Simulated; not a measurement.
# Si: freezing in a mode

Aim: for Si, freeze in mode 18 at growing amplitude.

Computed with an electronic-structure code (DFT r2SCAN, scalar-relativistic, plane waves, PAW, unless a step's input says otherwise).

2 further runs of the same task are left out: 2 set aside as unsound or not needed. Runs told in other sessions of the task aren't counted.

## 1. The system as given

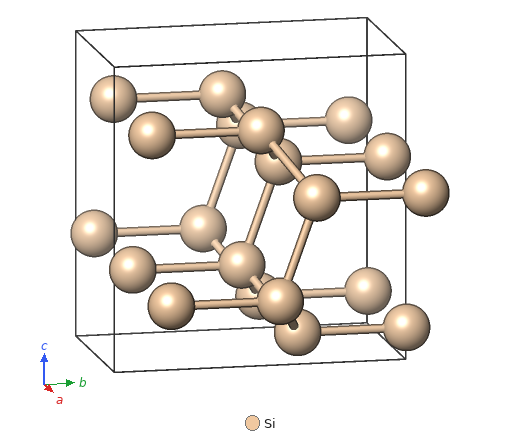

The starting structure, seen slightly off an axis (silicon light orange). 2×1×1 cells are drawn. Atoms on the faces are drawn again on the opposite ones.

As a file:

```cif
data_structure
_symmetry_space_group_name_H-M 'P 1'
_symmetry_Int_Tables_number 1
_cell_length_a 3.8319
_cell_length_b 6.3418
_cell_length_c 6.6371
_cell_angle_alpha 90.000
_cell_angle_beta 90.000
_cell_angle_gamma 90.000
_cell_volume 161.29
loop_
_atom_site_label
_atom_site_type_symbol
_atom_site_fract_x
_atom_site_fract_y
_atom_site_fract_z
_atom_site_occupancy
Si1 Si 0.50000 0.93691 0.16667 1
Si2 Si 0.00000 0.93691 0.66667 1
Si3 Si 0.00000 0.43691 0.33333 1
Si4 Si 0.50000 0.43691 0.83333 1
Si5 Si 0.50000 0.56309 0.16667 1
Si6 Si 0.00000 0.56309 0.66667 1
Si7 Si 0.00000 0.06309 0.33333 1
Si8 Si 0.50000 0.06309 0.83333 1
```

It goes back to an entry of the Materials Project, which need not be the stable form.

It is built from the cell relaxed beforehand with the same method (20.16 Å³/atom).

## 2. Zero of energy

The cell is repeated 2 times, 8 atoms in all. The reference gives a free energy of -5112.4283 eV, pressure 0.01 GPa, largest force 0.004 eV/Å and gap on the mesh 0.61 eV. It was computed beforehand with the settings of the runs below.

## 3. Setting up freezing in a mode

Mode 18 of the phonon run on this cell, counted from the lowest, is frozen in: each atom moves by x times its row below, so x is the largest displacement.

```
atom      ux     uy     uz
 Si1   1.000  0.000  0.000
 Si2  -1.000  0.000  0.000
 Si3   1.000  0.000  0.000
 Si4  -1.000  0.000  0.000
 Si5  -1.000  0.000  0.000
 Si6   1.000  0.000  0.000
 Si7  -1.000  0.000  0.000
 Si8   1.000  0.000  0.000
```

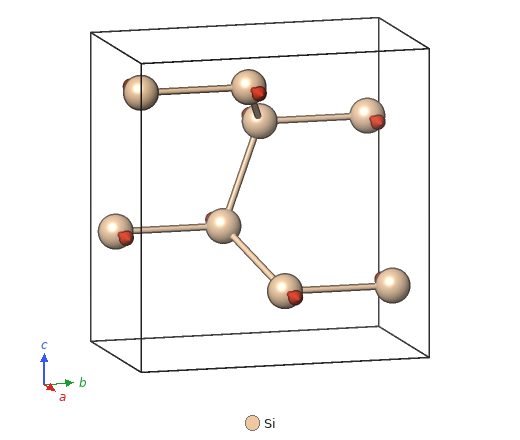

The mode's pattern as arrows, enlarged. Each atom of the cell is drawn once.

## 4. x = -0.200 Å

input.yaml

```yaml
crystal:
  lattice:
    - [-3.8319083593, 0.0, 0.0]
    - [0.0, 0.0, -6.3418199252]
    - [0.0, -6.6370599682, 0.0]
  atoms:
    - { symbol: Si, position: [0.552193315, 0.9369091215, 0.1666666667] }
    - { symbol: Si, position: [0.947806685, 0.9369091215, 0.6666666667] }
    - { symbol: Si, position: [0.052193315, 0.4369091215, 0.3333333333] }
    - { symbol: Si, position: [0.447806685, 0.4369091215, 0.8333333333] }
    - { symbol: Si, position: [0.447806685, 0.5630908785, 0.1666666667] }
    - { symbol: Si, position: [1.052193315, 0.5630908785, 0.6666666667] }
    - { symbol: Si, position: [-0.052193315, 0.0630908785, 0.3333333333] }
    - { symbol: Si, position: [0.552193315, 0.0630908785, 0.8333333333] }
basis:
  ecutwfc: 500
kpoints:
  mp_grid: { grid: [8, 4, 4] }
hamiltonian:
  xc: r2scan
scf:
  occupations: { method: gaussian, width: 0.05 }
output:
  forces: true
  stress: true
  eigenvalues: true
```

Run with:

```console
> dft run input.yaml --threads 2 --pin off --max-ram 5120MiB --backend cpu --events-out ev --progress --plain --runs-dir out
```

Output, shortened:

```text
Warning: RAYON_NUM_THREADS=2 ignored (pool sized by the plan → 2); use --threads N
[...]
Pseudopotentials: kind: paw
Pseudopotential: Si, paw, valence charge 4, recommended cutoff 500 eV (meta_gga), Si.paw
Functional definition: r2SCAN
[...]
Crystal: 8 atoms, lattice volume = 161.289 Å³
Basis set: ecut = 500 eV, 4071 PW (Γ), exchange–correlation on 120×192×200 points (64 copies of the dense FFT grid, shifted against one another)
Bands: 24, of which v1, the nominal top of the filled ones, is band 16 counted from 1 (15 counted from 0)
Symmetry: 8 space group operations
Space group: Pnna (ITA 52), of the structure as read, at distance tolerance 5.4e-5 Å
k-points: 45 of 128
[...]
SCF iter   1: F=—  HF=-5108.332592 eV  |F-HF|=—  |Δ(HF+E_count)|=         —  Δρ=4.08e-3  dr2=2.10e-2  dr2_τ=6.19e-2  ethr=1.77e-3  ⟨swp⟩=7.7  Hψ=6801  notcnv=0
[...]
SCF iter   6: F=-5108.381064 eV  HF=-5108.381064 eV  |F-HF|=1.99e-8  |Δ(HF+E_count)|=   1.14e-6  Δρ=6.06e-6  dr2=6.34e-8  dr2_τ=1.00e-9  ethr=3.13e-10  ⟨swp⟩=8.5  Hψ=6203  notcnv=0
[...]
SCF converged after 6 iterations
Free energy (F): -5108.381064 eV
[...]
E sigma→0 (E₀):  -5108.380497 eV
Entropy (-TS):   -0.001133 eV (-0.142 meV/atom)
Fermi energy:    6.481619 eV
[...]
--- Forces (eV/Å), atoms counted from 1 ---
  atom   1  Si     5.12398409     2.13540635     1.65571251
  atom   2  Si    -5.12398409     2.13540635     1.65571251
  atom   3  Si     5.12398409    -2.13540635     1.65571251
  atom   4  Si    -5.12398409    -2.13540635     1.65571251
  atom   5  Si    -5.12398409     2.13540635    -1.65571251
  atom   6  Si     5.12398409     2.13540635    -1.65571251
  atom   7  Si    -5.12398409    -2.13540635    -1.65571251
  atom   8  Si     5.12398409    -2.13540635    -1.65571251
[...]
--- Stress (GPa, compression-positive) ---
       11.939728       0.000000       0.000000
        0.000000       8.615943       0.000000
        0.000000       0.000000       1.242037
  P = ⅓ Tr σ = 7.2659 GPa (72.659 kbar)
--- Band table (eV; the first three rows and the last of 45) ---
  k-point 0: bands = ["-6.6277", "-4.4366", "-4.4028", "-2.4727", "-2.2084", "-1.1778", "-0.0126", "1.3855", "3.0244", "3.3897", "3.7606", "5.1809", "5.2994", "6.2194", "6.3048", "6.6239", "6.9167", "7.2984", "7.3349", "7.7282", "8.1542", "9.6310", "9.8118", "9.8690"]
[...]
```

Wall time 6.4 s (2 threads of Intel Xeon 6975P-C (Granite Rapids), shared host); peak memory 0.78 GiB.

## 5. Point x = 0.150 Å

input.yaml

```yaml
crystal:
  lattice:
    - [-3.8319083593, 0.0, 0.0]
    - [0.0, 0.0, -6.3418199252]
    - [0.0, -6.6370599682, 0.0]
  atoms:
    - { symbol: Si, position: [0.4608550138, 0.9369091215, 0.1666666667] }
    - { symbol: Si, position: [1.0391449862, 0.9369091215, 0.6666666667] }
    - { symbol: Si, position: [-0.0391449862, 0.4369091215, 0.3333333333] }
    - { symbol: Si, position: [0.5391449862, 0.4369091215, 0.8333333333] }
    - { symbol: Si, position: [0.5391449862, 0.5630908785, 0.1666666667] }
    - { symbol: Si, position: [0.9608550138, 0.5630908785, 0.6666666667] }
    - { symbol: Si, position: [0.0391449862, 0.0630908785, 0.3333333333] }
    - { symbol: Si, position: [0.4608550138, 0.0630908785, 0.8333333333] }
basis:
  ecutwfc: 500
kpoints:
  mp_grid: { grid: [8, 4, 4] }
hamiltonian:
  xc: r2scan
scf:
  occupations: { method: gaussian, width: 0.05 }
output:
  forces: true
  stress: true
  eigenvalues: true
```

Run with:

```console
> dft run input.yaml --threads 2 --pin off --max-ram 5120MiB --backend cpu --events-out ev --progress --plain --runs-dir out
```

Output, shortened:

```text
Warning: RAYON_NUM_THREADS=2 ignored (pool sized by the plan → 2); use --threads N
[...]
[... 3 set-up lines as earlier in the session ...]
[...]
Crystal: 8 atoms, lattice volume = 161.289 Å³
Basis set: ecut = 500 eV, 4071 PW (Γ), exchange–correlation on 120×192×200 points (64 copies of the dense FFT grid, shifted against one another)
Bands: 24, of which v1, the nominal top of the filled ones, is band 16 counted from 1 (15 counted from 0)
[... 2 set-up lines as earlier in the session ...]
k-points: 45 of 128
[...]
SCF iter   1: F=—  HF=-5110.114418 eV  |F-HF|=—  |Δ(HF+E_count)|=         —  Δρ=3.97e-3  dr2=1.87e-2  dr2_τ=5.57e-2  ethr=1.77e-3  ⟨swp⟩=7.7  Hψ=6779  notcnv=0  defer=2
[...]
SCF converged after 6 iterations
Free energy (F): -5110.169713 eV
[...]
E sigma→0 (E₀):  -5110.169505 eV
Entropy (-TS):   -0.000417 eV (-0.052 meV/atom)
Fermi energy:    6.553493 eV
[...]
--- Forces (eV/Å), atoms counted from 1 ---
  atom   1  Si    -3.81642418     1.16599651     0.91501592
  atom   2  Si     3.81642418     1.16599651     0.91501592
  atom   3  Si    -3.81642418    -1.16599651     0.91501592
  atom   4  Si     3.81642418    -1.16599651     0.91501592
  atom   5  Si     3.81642418     1.16599651    -0.91501592
  atom   6  Si    -3.81642418     1.16599651    -0.91501592
  atom   7  Si     3.81642418    -1.16599651    -0.91501592
  atom   8  Si    -3.81642418    -1.16599651    -0.91501592
[...]
--- Stress (GPa, compression-positive) ---
        6.681882       0.000000       0.000000
        0.000000       4.813540       0.000000
        0.000000       0.000000       0.646401
  P = ⅓ Tr σ = 4.0473 GPa (40.473 kbar)
--- Band table (eV; the first three rows and the last of 45) ---
[... band rows left out ...]
[...]
```

Run time: 6.4 s. Hardware: 2 threads of Intel Xeon 6975P-C (Granite Rapids), shared host; peak memory 0.78 GiB.

## 6. At x = -0.100 Å

input.yaml

```yaml
crystal:
  lattice:
    - [-3.8319083593, 0.0, 0.0]
    - [0.0, 0.0, -6.3418199252]
    - [0.0, -6.6370599682, 0.0]
  atoms:
    - { symbol: Si, position: [0.5260966575, 0.9369091215, 0.1666666667] }
    - { symbol: Si, position: [0.9739033425, 0.9369091215, 0.6666666667] }
    - { symbol: Si, position: [0.0260966575, 0.4369091215, 0.3333333333] }
    - { symbol: Si, position: [0.4739033425, 0.4369091215, 0.8333333333] }
    - { symbol: Si, position: [0.4739033425, 0.5630908785, 0.1666666667] }
    - { symbol: Si, position: [1.0260966575, 0.5630908785, 0.6666666667] }
    - { symbol: Si, position: [-0.0260966575, 0.0630908785, 0.3333333333] }
    - { symbol: Si, position: [0.5260966575, 0.0630908785, 0.8333333333] }
basis:
  ecutwfc: 500
kpoints:
  mp_grid: { grid: [8, 4, 4] }
hamiltonian:
  xc: r2scan
scf:
  occupations: { method: gaussian, width: 0.05 }
output:
  forces: true
  stress: true
  eigenvalues: true
  write_density: true
  write_potential: true
  elf: true
  volumetric_format: npy
```

Run with:

```console
> dft run input.yaml --threads 2 --pin off --max-ram 5120MiB --backend cpu --events-out ev --progress --plain --runs-dir out
```

Output, shortened:

```text
Warning: RAYON_NUM_THREADS=2 ignored (pool sized by the plan → 2); use --threads N
[...]
[... 3 set-up lines as earlier in the session ...]
[...]
Crystal: 8 atoms, lattice volume = 161.289 Å³
Basis set: ecut = 500 eV, 4071 PW (Γ), exchange–correlation on 120×192×200 points (64 copies of the dense FFT grid, shifted against one another)
Bands: 24, of which v1, the nominal top of the filled ones, is band 16 counted from 1 (15 counted from 0)
[... 2 set-up lines as earlier in the session ...]
k-points: 45 of 128
[...]
SCF iter   1: F=—  HF=-5111.374668 eV  |F-HF|=—  |Δ(HF+E_count)|=         —  Δρ=3.76e-3  dr2=1.66e-2  dr2_τ=5.18e-2  ethr=1.77e-3  ⟨swp⟩=7.6  Hψ=6690  notcnv=0  defer=1
[...]
SCF converged after 6 iterations
Free energy (F): -5111.434676 eV
[...]
E sigma→0 (E₀):  -5111.434676 eV
Entropy (-TS):   -0.000000 eV (-0.000 meV/atom)
Fermi energy:    6.588935 eV
[...]
--- Forces (eV/Å), atoms counted from 1 ---
  atom   1  Si     2.50630325     0.50779600     0.40343789
  atom   2  Si    -2.50630325     0.50779600     0.40343789
  atom   3  Si     2.50630325    -0.50779600     0.40343789
  atom   4  Si    -2.50630325    -0.50779600     0.40343789
  atom   5  Si    -2.50630325     0.50779600    -0.40343789
  atom   6  Si     2.50630325     0.50779600    -0.40343789
  atom   7  Si    -2.50630325    -0.50779600    -0.40343789
  atom   8  Si     2.50630325    -0.50779600    -0.40343789
[...]
--- Stress (GPa, compression-positive) ---
        2.977393       0.000000       0.000000
        0.000000       2.114809       0.000000
        0.000000       0.000000       0.261506
  P = ⅓ Tr σ = 1.7846 GPa (17.846 kbar)
--- Band table (eV; the first three rows and the last of 45) ---
[... band rows left out ...]
[...]
```

Wall time 7.7 s (2 threads of Intel Xeon 6975P-C (Granite Rapids), shared host); peak memory 0.78 GiB.

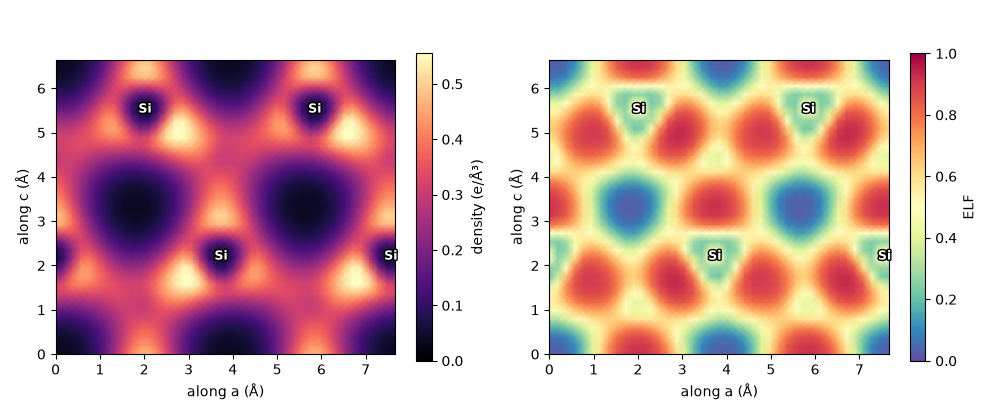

Density (left) and ELF (right) in a lattice plane of the grid's cell (edges 3.83 and 6.64 Å, at 0.063 of the third edge), which holds Si. Only atoms in the plane are labelled. Both are smooth fields of the valence electrons: close to the nuclei they are not physical.

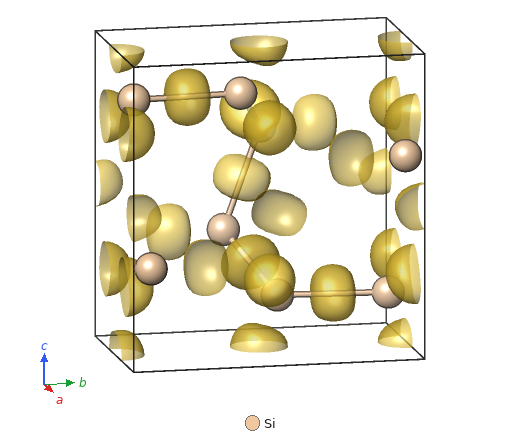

Surface of ELF = 0.85, drawn in one cell.

Maxima of ELF outside the ion cores: 0.96 on the Si–Si line, 1.1 Å from Si.

## 7. x = 0.050 Å

input.yaml

```yaml
crystal:
  lattice:
    - [-3.8319083593, 0.0, 0.0]
    - [0.0, 0.0, -6.3418199252]
    - [0.0, -6.6370599682, 0.0]
  atoms:
    - { symbol: Si, position: [0.4869516713, 0.9369091215, 0.1666666667] }
    - { symbol: Si, position: [1.0130483287, 0.9369091215, 0.6666666667] }
    - { symbol: Si, position: [-0.0130483287, 0.4369091215, 0.3333333333] }
    - { symbol: Si, position: [0.5130483287, 0.4369091215, 0.8333333333] }
    - { symbol: Si, position: [0.5130483287, 0.5630908785, 0.1666666667] }
    - { symbol: Si, position: [0.9869516713, 0.5630908785, 0.6666666667] }
    - { symbol: Si, position: [0.0130483287, 0.0630908785, 0.3333333333] }
    - { symbol: Si, position: [0.4869516713, 0.0630908785, 0.8333333333] }
basis:
  ecutwfc: 500
kpoints:
  mp_grid: { grid: [8, 4, 4] }
hamiltonian:
  xc: r2scan
scf:
  occupations: { method: gaussian, width: 0.05 }
output:
  forces: true
  stress: true
  eigenvalues: true
```

Run with:

```console
> dft run input.yaml --threads 2 --pin off --max-ram 5120MiB --backend cpu --events-out ev --progress --plain --runs-dir out
```

Output, shortened:

```text
Warning: RAYON_NUM_THREADS=2 ignored (pool sized by the plan → 2); use --threads N
[...]
[... 3 set-up lines as earlier in the session ...]
[...]
Crystal: 8 atoms, lattice volume = 161.289 Å³
Basis set: ecut = 500 eV, 4071 PW (Γ), exchange–correlation on 120×192×200 points (64 copies of the dense FFT grid, shifted against one another)
Bands: 24, of which v1, the nominal top of the filled ones, is band 16 counted from 1 (15 counted from 0)
[... 2 set-up lines as earlier in the session ...]
k-points: 45 of 128
[...]
SCF iter   1: F=—  HF=-5112.119458 eV  |F-HF|=—  |Δ(HF+E_count)|=         —  Δρ=3.61e-3  dr2=1.58e-2  dr2_τ=4.95e-2  ethr=1.77e-3  ⟨swp⟩=7.7  Hψ=6673  notcnv=0  defer=2
[...]
SCF iter   6: F=-5112.181583 eV  HF=-5112.181583 eV  |F-HF|=6.85e-9  |Δ(HF+E_count)|=   2.38e-7  Δρ=1.87e-6  dr2=6.72e-9  dr2_τ=1.13e-10  ethr=3.13e-10  ⟨swp⟩=8.9  Hψ=5138  notcnv=0
[...]
SCF converged after 6 iterations
Free energy (F): -5112.181583 eV
[...]
E sigma→0 (E₀):  -5112.181583 eV
Fermi energy:    6.638756 eV
[...]
--- Forces (eV/Å), atoms counted from 1 ---
  atom   1  Si    -1.23632005     0.12591732     0.09703485
  atom   2  Si     1.23632005     0.12591732     0.09703485
  atom   3  Si    -1.23632005    -0.12591732     0.09703485
  atom   4  Si     1.23632005    -0.12591732     0.09703485
  atom   5  Si     1.23632005     0.12591732    -0.09703485
  atom   6  Si    -1.23632005     0.12591732    -0.09703485
  atom   7  Si     1.23632005    -0.12591732    -0.09703485
  atom   8  Si    -1.23632005    -0.12591732    -0.09703485
[...]
--- Stress (GPa, compression-positive) ---
        0.780835       0.000000       0.000000
        0.000000       0.512359       0.000000
        0.000000       0.000000       0.044291
  P = ⅓ Tr σ = 0.4458 GPa (4.458 kbar)
--- Band table (eV; the first three rows and the last of 45) ---
[... band rows left out ...]
[...]
```

It took 6.9 s on 2 threads of Intel Xeon 6975P-C (Granite Rapids), shared host; peak memory 0.78 GiB.

## 8. At x = 0.175 Å

input.yaml

```yaml
crystal:
  lattice:
    - [-3.8319083593, 0.0, 0.0]
    - [0.0, 0.0, -6.3418199252]
    - [0.0, -6.6370599682, 0.0]
  atoms:
    - { symbol: Si, position: [0.4543308494, 0.9369091215, 0.1666666667] }
    - { symbol: Si, position: [1.0456691506, 0.9369091215, 0.6666666667] }
    - { symbol: Si, position: [-0.0456691506, 0.4369091215, 0.3333333333] }
    - { symbol: Si, position: [0.5456691506, 0.4369091215, 0.8333333333] }
    - { symbol: Si, position: [0.5456691506, 0.5630908785, 0.1666666667] }
    - { symbol: Si, position: [0.9543308494, 0.5630908785, 0.6666666667] }
    - { symbol: Si, position: [0.0456691506, 0.0630908785, 0.3333333333] }
    - { symbol: Si, position: [0.4543308494, 0.0630908785, 0.8333333333] }
basis:
  ecutwfc: 500
kpoints:
  mp_grid: { grid: [8, 4, 4] }
hamiltonian:
  xc: r2scan
scf:
  occupations: { method: gaussian, width: 0.05 }
output:
  forces: true
  stress: true
  eigenvalues: true
```

Run with:

```console
> dft run input.yaml --threads 2 --pin off --max-ram 5120MiB --backend cpu --events-out ev --progress --plain --runs-dir out
```

Output, shortened:

```text
Warning: RAYON_NUM_THREADS=2 ignored (pool sized by the plan → 2); use --threads N
[...]
[... 3 set-up lines as earlier in the session ...]
[...]
Crystal: 8 atoms, lattice volume = 161.289 Å³
Basis set: ecut = 500 eV, 4071 PW (Γ), exchange–correlation on 120×192×200 points (64 copies of the dense FFT grid, shifted against one another)
Bands: 24, of which v1, the nominal top of the filled ones, is band 16 counted from 1 (15 counted from 0)
[... 2 set-up lines as earlier in the session ...]
k-points: 45 of 128
[...]
SCF iter   1: F=—  HF=-5109.287369 eV  |F-HF|=—  |Δ(HF+E_count)|=         —  Δρ=4.04e-3  dr2=1.99e-2  dr2_τ=5.85e-2  ethr=1.77e-3  ⟨swp⟩=7.6  Hψ=6789  notcnv=0  defer=1
[...]
SCF converged after 6 iterations
Free energy (F): -5109.339488 eV
[...]
E sigma→0 (E₀):  -5109.338776 eV
Entropy (-TS):   -0.001424 eV (-0.178 meV/atom)
Fermi energy:    6.564528 eV
[...]
--- Forces (eV/Å), atoms counted from 1 ---
  atom   1  Si    -4.47501942     1.60866893     1.25337876
  atom   2  Si     4.47501942     1.60866893     1.25337876
  atom   3  Si    -4.47501942    -1.60866893     1.25337876
  atom   4  Si     4.47501942    -1.60866893     1.25337876
  atom   5  Si     4.47501942     1.60866893    -1.25337876
  atom   6  Si    -4.47501942     1.60866893    -1.25337876
  atom   7  Si     4.47501942    -1.60866893    -1.25337876
  atom   8  Si    -4.47501942    -1.60866893    -1.25337876
[...]
--- Stress (GPa, compression-positive) ---
        9.115966       0.000000       0.000000
        0.000000       6.576780       0.000000
        0.000000       0.000000       0.914251
  P = ⅓ Tr σ = 5.5357 GPa (55.357 kbar)
--- Band table (eV; the first three rows and the last of 45) ---
[... band rows left out ...]
[...]
```

Run time: 7.3 s. Hardware: 2 threads of Intel Xeon 6975P-C (Granite Rapids), shared host; peak memory 0.78 GiB.

## 9. At x = 0.125 Å

input.yaml

```yaml
crystal:
  lattice:
    - [-3.8319083593, 0.0, 0.0]
    - [0.0, 0.0, -6.3418199252]
    - [0.0, -6.6370599682, 0.0]
  atoms:
    - { symbol: Si, position: [0.4673791781, 0.9369091215, 0.1666666667] }
    - { symbol: Si, position: [1.0326208219, 0.9369091215, 0.6666666667] }
    - { symbol: Si, position: [-0.0326208219, 0.4369091215, 0.3333333333] }
    - { symbol: Si, position: [0.5326208219, 0.4369091215, 0.8333333333] }
    - { symbol: Si, position: [0.5326208219, 0.5630908785, 0.1666666667] }
    - { symbol: Si, position: [0.9673791781, 0.5630908785, 0.6666666667] }
    - { symbol: Si, position: [0.0326208219, 0.0630908785, 0.3333333333] }
    - { symbol: Si, position: [0.4673791781, 0.0630908785, 0.8333333333] }
basis:
  ecutwfc: 500
kpoints:
  mp_grid: { grid: [8, 4, 4] }
hamiltonian:
  xc: r2scan
scf:
  occupations: { method: gaussian, width: 0.05 }
output:
  forces: true
  stress: true
  eigenvalues: true
```

Run with:

```console
> dft run input.yaml --threads 2 --pin off --max-ram 5120MiB --backend cpu --events-out ev --progress --plain --runs-dir out
```

Output, shortened:

```text
[...]
SCF converged after 6 iterations
Free energy (F): -5110.868077 eV
[...]
E sigma→0 (E₀):  -5110.868066 eV
Entropy (-TS):   -0.000023 eV (-0.003 meV/atom)
Fermi energy:    6.554278 eV
[...]
--- Forces (eV/Å), atoms counted from 1 ---
  atom   1  Si    -3.16232260     0.80132503     0.63699870
  atom   2  Si     3.16232260     0.80132503     0.63699870
  atom   3  Si    -3.16232260    -0.80132503     0.63699870
  atom   4  Si     3.16232260    -0.80132503     0.63699870
  atom   5  Si     3.16232260     0.80132503    -0.63699870
  atom   6  Si    -3.16232260     0.80132503    -0.63699870
  atom   7  Si     3.16232260    -0.80132503    -0.63699870
  atom   8  Si    -3.16232260    -0.80132503    -0.63699870
[...]
--- Stress (GPa, compression-positive) ---
        4.607166       0.000000       0.000000
        0.000000       3.343720       0.000000
        0.000000       0.000000       0.461889
  P = ⅓ Tr σ = 2.8043 GPa (28.043 kbar)
--- Band table (eV; the first three rows and the last of 45) ---
  k-point 0: bands = ["-6.5034", "-4.2358", "-4.1994", "-2.4626", "-1.8696", "-1.1745", "0.0660", "1.4447", "3.1469", "3.2367", "4.1424", "4.9785", "5.1066", "6.3318", "6.4186", "6.4679", "6.6405", "7.5697", "7.8253", "8.2713", "8.3630", "9.6012", "9.6955"]
[...]
```

Wall time 6.5 s (2 threads of Intel Xeon 6975P-C (Granite Rapids), shared host); peak memory 0.78 GiB.

(Continued in part 2 of 2.)
